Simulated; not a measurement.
# Dielectric function of CaO

Lime (CaO), cubic, space group Fm3̄m (No. 225), with a = 4.813 Å. The program computed the response with PBE, for independent particles, on a mesh of 12 × 12 × 12 k-points with the bands interpolated in between, with Gaussian lines of 0.17 eV full width.

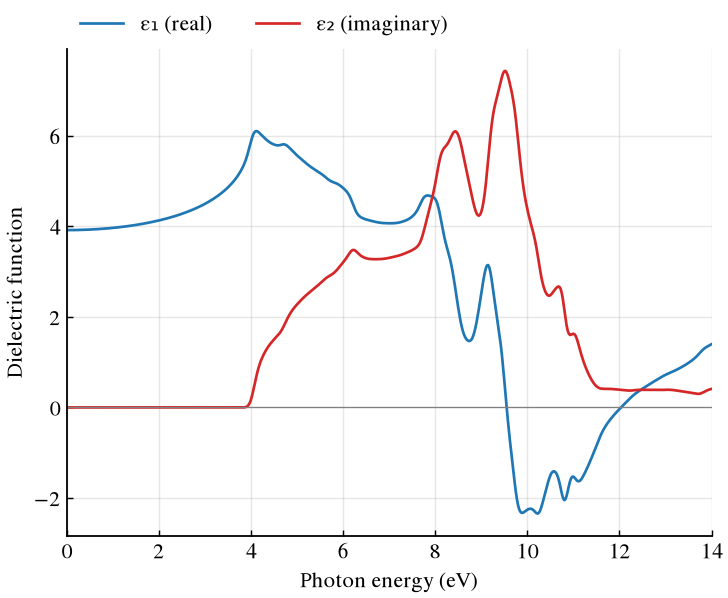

The curve of ε₁ starts from ε∞ = 3.92, which gives a refractive index of 1.98 for light well below the gap. ε₂ is largest at 9.5 eV, where it reaches 7.44, with a further clear peak at 8.4 eV. ε₁ is negative from 9.6 to 12.0 eV; at normal incidence a surface reflects 23 to 61 % of that light. The smallest vertical gap is 4.03 eV; what little ε₂ shows below it comes from the line width.

No excitons are included, and in a crystal with so wide a gap they dominate the measured onset. Local fields are left out too. The smallest gap of all, 3.66 eV, is indirect; the weak absorption that sets in there needs phonons and is missing here. PBE as a rule gives too small gaps, so direct absorption probably starts at a higher energy in the real crystal.

The run (SCF, optical response and bands, PBE, CaO, 2 atoms, k-mesh 8×8×8, cutoff 420 eV, dense mesh 12×12×12) took 3.4 s on 4 threads of Arm Neoverse V2, shared host.
